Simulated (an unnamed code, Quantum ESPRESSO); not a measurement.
# BN (F-43m): converging a phonon run, part 5 of 5

Which settings are enough for the phonons of BN (F-43m)?

Quantum ESPRESSO 7.5; DFT PBE, scalar-relativistic, plane waves, PseudoDojo norm-conserving pseudopotentials.

So far. Step 23 (Zone-centre response, conv_thr 1e-12 Ry): The highest optical mode without the LO-TO term lies at 1029.3 cm⁻¹, -0.0 from the run before; 22 response iterations. Step 24 (The series together: conv_thr): The optical modes lie up to 2.7 cm⁻¹ from the reference run of the series, and 0.01 cm⁻¹ in the run next to it. These are the frequencies of ph.x before the sum rule.

**25. Cross-check with the unnamed code**

A second program on the same cell, potentials, cutoff and meshes tests the implementation of the phonon response, not its convergence. Its field response is summed in its own way. Its k mesh is centred on Γ.

This step: DFT PBE, scalar-relativistic, plane waves, PseudoDojo norm-conserving pseudopotentials (unnamed code).

Contents of input.yaml:

```yaml
crystal:
  lattice:
    - [-1.8116642968, 0.0, 1.8116642968]
    - [0.0, 1.8116642968, 1.8116642968]
    - [-1.8116642968, 1.8116642968, 0.0]
  atoms:
    - { symbol: B, position: [0.0, 0.0, 0.0] }
    - { symbol: "N", position: [0.75, 0.75, 0.75] }
kpoints:
  mp_grid: { grid: [12, 12, 12] }
hamiltonian:
  xc: pbe
  pseudopotentials: { kind: nc, accuracy: standard }
scf:
  occupations: { method: fixed }
output:
  eigenvalues: true
basis:
  ecutwfc: 1142.878
phonons:
  method: dfpt
  dielectric: true
  rigid_motions: translations
```

On the command line:

```bash
$ dft run input.yaml --threads 2 --pin off --max-ram 4096MiB --backend cpu --events-out ev --progress --plain --runs-dir out
```

Numbers of over 12 decimals in the logs are rounded to 6 here.

What it wrote:

```text
Warning: basis.ecutwfc = 1142.878 eV is below the records' recommended 1142.878222 eV, and the density's cutoff is lower with it unless basis.ecutrho_ratio is high enough to keep the records' density cutoff: compare with a run at a higher cutoff
Engine: dft, x86_64-unknown-linux-gnu
Pseudopotentials: kind: nc
Pseudopotential: B, nc, valence charge 3, recommended cutoff 1034.032677 eV (normal), B.nc.paw (PseudoDojo's, or run here from an input of PseudoDojo's; its table is named by hamiltonian.pseudopotentials.accuracy)
Pseudopotential: N, nc, valence charge 5, recommended cutoff 1142.878222 eV (normal), N.nc.paw (PseudoDojo's, or run here from an input of PseudoDojo's; its table is named by hamiltonian.pseudopotentials.accuracy)
Functional definition: PBE
  parameter kappa = 0.804
  parameter beta = 0.066725
  exchange = pbe_x(kappa = kappa, mu = beta*pi^2/3)
  correlation = pbe_c(beta = beta)
Crystal: 2 atoms, lattice volume = 11.892 Å³
Basis set: ecut = 1142.878 eV, 1037 PW (Γ), exchange–correlation on 60×60×60 points (8 copies of the dense FFT grid, shifted against one another)
Bands: 8, of which v1, the nominal top of the filled ones, is band 4 counted from 1 (3 counted from 0)
Symmetry: 24 space group operations
k-points: 280 of 1728 (irreducible under 4 space group operations, time reversal used)
Non-local potential: B, projectors of the file, l = 0: 2, l = 1: 2
Non-local potential: N, projectors of the file, l = 0: 2, l = 1: 2
Initial density: superposition of atomic densities (chi_scale 0.1, normalization cell, long waves kept (reshape's long-wave potential 0.00 eV rms))
Initial wavefunctions: pseudopotential atomic-orbital guess
Functional: x = pbe(κ = 0.804, μ = 0.219515), c = pbe(β = 0.066725)
SCF iter   1: F=—  HF=-365.358620 eV  |F-HF|=—  |Δ(HF+E_count)|=         —  Δρ=1.48e-1  dr2=2.09e0  ethr=3.10e-3  ⟨swp⟩=5.2  Hψ=14559  notcnv=0  defer=485
preconditioner: auto → none  [insulator: Δε(μ)=5.776 eV  Ē_g=20.273 eV  n_scr=0 (ndim 8)  ℏωp=30.5 eV  f_vac=0.000  ε∞_Penn≈3.3]
SCF iter   2: F=—  HF=-364.760460 eV  |F-HF|=—  |Δ(HF+E_count)|=   5.98e-1  Δρ=6.02e-2  dr2=2.44e-1  ethr=3.10e-3  ⟨swp⟩=2.2  Hψ=6420  notcnv=0  defer=442
SCF iter   3: F=—  HF=-364.709609 eV  |F-HF|=—  |Δ(HF+E_count)|=   5.09e-2  Δρ=2.20e-2  dr2=3.60e-2  ethr=3.05e-3  ⟨swp⟩=2.5  Hψ=3087  notcnv=0  defer=524
SCF iter   4: F=—  HF=-364.705433 eV  |F-HF|=—  |Δ(HF+E_count)|=   4.18e-3  Δρ=2.75e-3  dr2=3.35e-4  ethr=4.50e-4  ⟨swp⟩=3.4  Hψ=4064  notcnv=0  defer=539
SCF iter   5: F=—  HF=-364.705578 eV  |F-HF|=—  |Δ(HF+E_count)|=   1.45e-4  Δρ=2.49e-4  dr2=3.89e-6  ethr=4.19e-6  ⟨swp⟩=3.0  Hψ=3929  notcnv=0  defer=543
SCF iter   6: F=—  HF=-364.705578 eV  |F-HF|=—  |Δ(HF+E_count)|=   2.07e-7  Δρ=2.32e-5  dr2=1.38e-8  ethr=4.87e-8  ⟨swp⟩=2.4  Hψ=3420  notcnv=0  defer=84
SCF iter   7: F=—  HF=-364.705578 eV  |F-HF|=—  |Δ(HF+E_count)|=   1.04e-7  Δρ=2.88e-6  dr2=7.16e-10  ethr=1.72e-10  ⟨swp⟩=2.2  Hψ=3225  notcnv=0  defer=6
SCF iter   8: F=-364.705578 eV  HF=-364.705578 eV  |F-HF|=2.27e-12  |Δ(HF+E_count)|=  1.84e-10  Δρ=2.35e-7  dr2=4.60e-12  ethr=1.25e-12  ⟨swp⟩=7.8  Hψ=12826  notcnv=0
SCF 1 converged in 8 iterations: F = -364.705578 eV  dr2 = 4.60e-12
NSCF: frozen V_eff on 2 k-points
DFPT response loops at Γ: preconditioner auto → none (the input reference at scf.mixing.eps_inf says where Resta's filter doesn't serve); β = 0.50; Broyden in place of MSR1
SCF converged after 8 iterations
Free energy (F): -364.705578 eV
Harris-Foulkes:  -364.705578 eV  (|F-HF|=2.27e-12)
Internal energy: -364.705578 eV  (E = F + TS)
E sigma→0 (E₀):  -364.705578 eV
Fermi energy:    11.046545 eV
--- Per-component energies (eV) ---
  E_band       = 25.719063
  E_kinetic    = 255.608564
  E_local      = -163.908822  (includes V_loc(G=0)·N_el)
  E_nonlocal   = -28.952764
  E_hartree    = 48.937484
  E_xc         = -118.829176
  E_vxc        = -134.902859  (∫ρ·V_xc dr)
  E_ewald      = -357.560866
  E_smearing   = -0.000000  (= −TS)
  E_closure    = 0.000000  (closes the sum)
  Σ components = -364.705578   (vs F -364.705578, Δ=0.00e0)
--- Band table (eV; the first three rows and the last of 280) ---
  k-point 0: bands = ["-9.0861", "11.0465", "11.0465", "11.0465", "19.8898", "19.8898", "19.8898", "21.3001"]
  k-point 1: bands = ["-8.9181", "10.1419", "10.8673", "10.8673", "20.0848", "20.1606", "20.1606", "21.8683"]
  k-point 2: bands = ["-8.4202", "8.0571", "10.4305", "10.4305", "20.3812", "20.7911", "20.7911", "23.1972"]
  k-point 279: bands = ["-3.5389", "2.1838", "6.1725", "6.1725", "15.5718", "20.3464", "28.8462", "28.8462"]
--- Phonons (Γ-DFPT): 2 representative perturbations + reference, on 280 of 1728 k-points (Σ response iterations 6) ---
  k mesh reduced under 4 symmetry operations, with k and −k counted as one. Each operation leaves every solved perturbation unchanged. A smaller set is not considered because the run solves the response to a homogeneous field
  ASR residual: 1.948e-4 → 0.000e0 eV/Å²; symmetrization residual: 7.845e-7 eV/Å²
  ASR residual per site (eV/Å²): 4.65e-6 1.95e-4
  Γ frequencies (cm⁻¹): 0.00 0.00 0.00 1029.29 1029.29 1029.29
  ε∞ (high-frequency dielectric tensor):
        4.550081     0.000000     0.000000
        0.000000     4.550081     0.000000
        0.000000    -0.000000     4.550081
  ε⁰ (static dielectric tensor: ions relaxed, cell fixed):
        6.885483     0.000000     0.000000
        0.000000     6.885483    -0.000000
        0.000000    -0.000000     6.885483
  ε⁰ − ε∞ (ionic part):
        2.335402    -0.000000     0.000000
       -0.000000     2.335402    -0.000000
        0.000000    -0.000000     2.335402
  softest optical mode at Γ: 1029.29 cm⁻¹; the repairs (sum rule, projections) moved no ω² at Γ by more than (1.98 cm⁻¹)²
  Born effective charges Z* (e; rows j = field, columns β = displacement):
    site 0:
         1.91008    0.00000    0.00000
        -0.00000    1.91008    0.00000
        -0.00000    0.00000    1.91008
    site 1:
        -1.91008   -0.00000   -0.00000
         0.00000   -1.91008   -0.00000
         0.00000   -0.00000   -1.91008
  Z* charge neutrality: 1.571e-6 e pre-enforcement
  k-mesh period / interband length: 30.7 Å / 1.29 Å = 23.78 at k = (0.0000, 0.0000, 0.0000), direct gap 8.843 eV — 14 or more, which is no proof of convergence
  optical modes at Γ without the LO–TO term, one row a degenerate level:
      ω (cm⁻¹)  modes    IR ((D/Å)²/amu)
       1029.29      3            41.3871
  optical modes at Γ + LO–TO along q̂ = [1.0000, 0.0000, 0.0000]:
      ω (cm⁻¹)  modes    IR ((D/Å)²/amu)
       1029.29      2            27.5914
       1266.18      1            13.7957
  optical modes at Γ + LO–TO along q̂ = [0.0000, 1.0000, 0.0000]:
      ω (cm⁻¹)  modes    IR ((D/Å)²/amu)
       1029.29      2            27.5914
       1266.18      1            13.7957
  optical modes at Γ + LO–TO along q̂ = [0.0000, 0.0000, 1.0000]:
      ω (cm⁻¹)  modes    IR ((D/Å)²/amu)
       1029.29      2            27.5914
       1266.18      1            13.7957
```

Run time: 18 s. Hardware: 2 threads of Intel Xeon Platinum 8375C at 2.90GHz (Ice Lake), shared host; peak memory 0.68 GiB; 35 s of CPU time.

Numbers from this step:

```
sum-rule residual before enforcement    : 1.95e-4 eV/Å²
miss of the charge sum rule             : 1.57e-6 e
mean high-frequency dielectric constant : 4.550
```

Transverse modes. Infrared lines, with heights relative to the strongest:

```
position (cm⁻¹)  label  IR intensity ((D/Å)²/amu), degenerate modes summed, relative
           1029     T2                                                           100
```

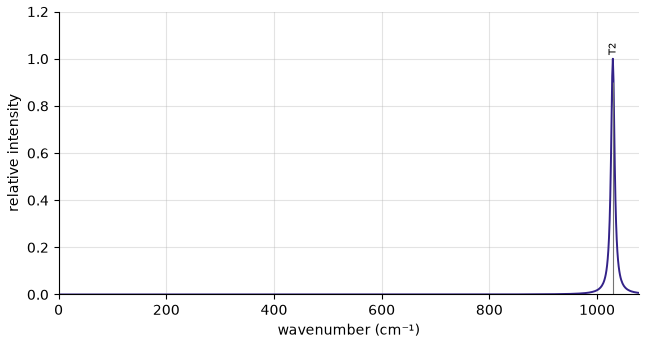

The infrared spectrum, broadened with Lorentzians of width 8 cm⁻¹; bars mark the lines.

**26. Side by side: QE PseudoDojo and the unnamed code, PseudoDojo**

Worked out from the results:

| Property | Result |
| --- | --- |
| root-mean-square difference | 0.01 cm⁻¹ |
| largest difference | 0.01 cm⁻¹ |

Frequencies side by side, by row:

```
q (reciprocal lattice)  mode  QE PseudoDojo (cm⁻¹)  unnamed, PseudoDojo (cm⁻¹)
                 0 0 0     1                     0                          0
                 0 0 0     2                     0                          0
                 0 0 0     3                     0                          0
                 0 0 0     4                  1029                       1029
                 0 0 0     5                  1029                       1029
                 0 0 0     6                  1029                       1029
```

The two runs side by side. Further quantities:

```
                                                                               quantity  QE PseudoDojo  unnamed, PseudoDojo
                                                                                mean ε∞          4.551                4.55
largest Born charge in size (e; the first before, the second after the charge sum rule)           1.91                1.91
                                                       summed IR intensity ((D/Å)²/amu)          41.39               41.39
```

At the zone centre the largest difference (acoustic modes at Γ apart) is 9.7e-4 % of the highest mode.

**27. Results**

| Property | Result |
| --- | --- |
| space group after relaxation | F-43m |
| volume per atom | 5.95 Å³ |
| gap on the k-mesh | 4.53 eV |
| highest optical zone-centre mode (no LO-TO term) | 1029 cm⁻¹ |
| highest mode moved by the LO-TO term | 1266 cm⁻¹ |
| mean high-frequency dielectric constant | 4.55 |
| largest Born charge in size (third of the trace) | 1.91 e |
| mean static dielectric constant | 6.89 |
| imaginary optical modes at the zone centre (no q mesh in this session) | none |
| shift between the two tightest values of conv_thr | 0.0100 cm⁻¹ |
| largest difference from the unnamed code, PseudoDojo | 0.01 cm⁻¹ |

**Reading.** The step to the tightest conv_thr moves no mode (acoustic ones at Γ apart) by more than 0.05 cm⁻¹, and from conv_thr 1e-6 on these modes hold within 1 cm⁻¹ of the tightest run. Over the series in conv_thr the highest listed mode runs from 1026.6 to 1029.5 cm⁻¹. Over the series in alpha_mix the highest listed mode runs from 1029.3 to 1029.3 cm⁻¹. At the PBE level the optical modes of BN (F-43m) at the zone centre (no LO-TO term) lie at 1029 cm⁻¹. Along the directions run, the highest mode that the macroscopic field moves lies at 1266 cm⁻¹. Lattice motion raises the mean dielectric constant from 4.551 to 6.886. The Lyddane-Sachs-Teller relation holds: (ωLO/ωTO)² is 1.51 and ε₀/ε∞ is 1.51. QE PseudoDojo and the unnamed code, PseudoDojo agree to 0.01 cm⁻¹ (9.7e-4 % of the highest mode compared) on all solved modes but the acoustic ones at Γ, without the LO-TO term. These are harmonic frequencies at zero temperature: anharmonic shifts and linewidths and thermal expansion are left out. The structure comes from a database and need not be the phase that is stable at ambient conditions.

Computed beside measured:

```
                                 quantity  measured  PBE PseudoDojo norm-conserving, Quantum ESPRESSO  PBE PseudoDojo norm-conserving
                   lattice constant a (Å)    3.6152                                    3.623 (+0.2 %)                               -
Raman mode, TO mode at zone centre (cm⁻¹)   1053.93                                     1029 (-2.3 %)                   1029 (-2.3 %)
```

Measured values from arxiv:cond-mat/0702656 (2007).

How well it matches: The lattice constant a is off by +0.2 %: good agreement. The Raman mode is off by -2.3 % at PBE PseudoDojo norm-conserving, Quantum ESPRESSO: good agreement. The grades are ours: good and fair within 0.7 and 1.5 % for the lattice constant a and 3 and 7 % for the Raman mode. For lattice constants and Raman mode the calculation has a static lattice, without zero-point motion or thermal expansion (measured at up to 300 K).

[Host names and launcher messages were left out of these logs when they were recorded.]

[Logs are printed without paths, hosts, clocks, repeated set-up lines and the standing remarks that a program may print on its own settings, such as how far it seeks lower states.]

[Hosts, paths, dates, database ids (printed as entryN), source tags and the programs' standing remarks are cut or masked in the printed files.]
